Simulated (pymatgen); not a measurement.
# BaN₂ seen with X-rays and with neutrons

BaN₂ in the monoclinic space group C2/c; a = 7.171 Å, b = 4.395 Å, c = 7.236 Å and β = 104.9°. The two patterns below are simulations from the same structure, for Cu Kα₁ radiation (1.5406 Å) and neutrons of 1.1545 Å (without magnetic scattering). The axis d doesn’t depend on the wavelength, so lines of the same planes stand at the same place.

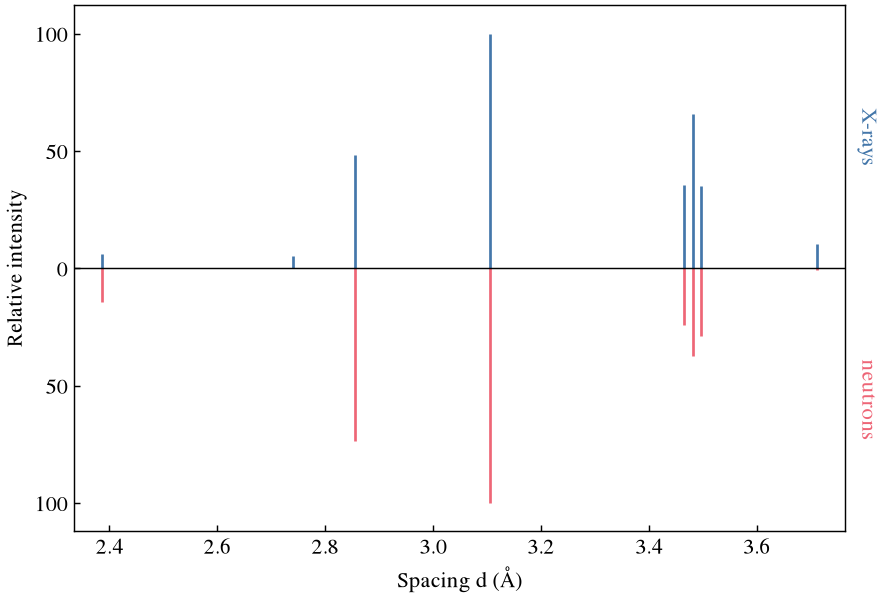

(111), at d = 3.107 Å, is the strongest line with both in the range shown. (202̄) goes from 48 % with X-rays to 74 % with neutrons. (111̄) goes from 66 % with X-rays to 38 % with neutrons. X-rays scatter from electrons, so Ba with 56 of them outweighs N with 7, and the atoms' scattering falls off towards small d. Neutrons scatter from nuclei, without such a fall-off, and with scattering lengths that have nothing to do with the number of electrons: 5.1 fm for Ba and 9.4 fm for N. The X-ray pattern was computed with B factors of 0.2 to 0.4 Å², the neutron pattern with the atoms at rest. Both patterns are scaled to their strongest line in the range shown; lines under about 0.5 % are missing.

Run times and hardware (pymatgen, BaN2), all on 1 thread of Arm Neoverse V1, shared host:

| run | wall time |
| --- | --- |
| X-ray powder pattern | 1.4 s |
| neutron powder pattern | 1.4 s |
